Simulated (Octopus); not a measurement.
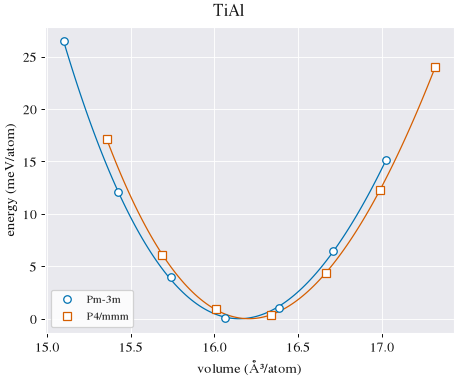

The picture above shows the energy against volume, with one curve for each structure, for TiAl. Each energy curve has its own zero, so the curves don't rank the structures.

Method: DFT on a real-space grid with pseudopotentials, no spin polarisation; energies at scaled volumes of the given cell, shape and fractions fixed, counted from the fit's minimum, third-order Birch-Murnaghan fit (Octopus 16.4). Level: PBE.

```csv
setting,value
occupations,Fermi–Dirac
smearing width,0.05 eV
potentials,pseudodojo_pbe
```

Settings that differ: Pm-3m: k mesh 8×8×8; P4/mmm: k mesh 9×9×7.

Order the curves by fitted equilibrium volume, smallest first.

Pm-3m 16.148, P4/mmm 16.206 Å³/atom.

The computed values:

Pm-3m:
```tsv
volume (Å³/atom)	energy (meV/atom)
15.10	26.46
15.42	12.06
15.74	3.95
16.06	0.08
16.39	1.01
16.71	6.51
17.03	15.18
```

P4/mmm:
```tsv
volume (Å³/atom)	energy (meV/atom)
15.36	17.11
15.68	6.11
16.01	0.94
16.34	0.36
16.67	4.38
16.99	12.32
17.32	24.01
```

Cost: 16 timed runs behind this (PBE equation of state; inputs of 2 atoms) needed 3 to 41 min of wall time each (median 5.7 min), on one thread of Arm Neoverse V1. The hosts were shared with other jobs.
